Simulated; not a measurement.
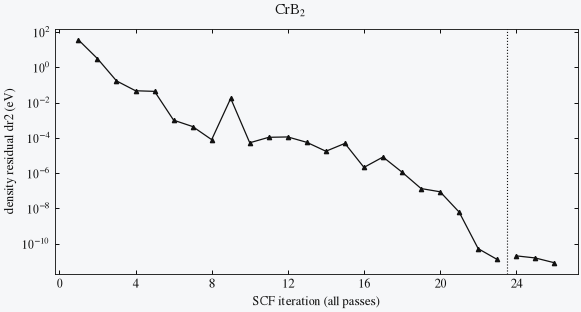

Plot: SCF iterations of a calculation: density residual dr2. CrB₂ (P6/mmm, 3 atoms in the cell); the program, DFT PBE, spin-orbit coupling, plane waves, PAW; cutoff 420 eV, 14×14×12 k-mesh, Gaussian smearing of 0.05 eV, spin-polarised. Each stretch between dotted lines is the SCF of one geometry step of a relaxation. Pass 2 re-solves the same geometry on a plane-wave basis chosen afresh for the new cell.

The run converged; it took 26 iterations in all. There are 2 passes, of 23 and 3 iterations. In pass 1 (steps counted along the axis), the residual falls unevenly and jumps up by a factor of two or more 4 times on the way down, most sharply at step 9 (by a factor of about 200). The first pass is the longest because it starts from scratch; later ones start from the previous geometry's density. The program keeps the magnetisation out of the quasi-Newton mixer until iteration 7 and then restarts the mixer with it. The relaxation met its thresholds. The residual starts near 40 and ends near 8 × 10⁻¹² eV.

Time and hardware: the PBE fixed-volume relaxation with spin-orbit coupling behind this (3 atoms in its input) took 9.6 s of wall time on 4 threads of AMD EPYC 9R45 (Zen 5), with a peak memory of 0.67 GiB. The host was shared, and the program was a development build.
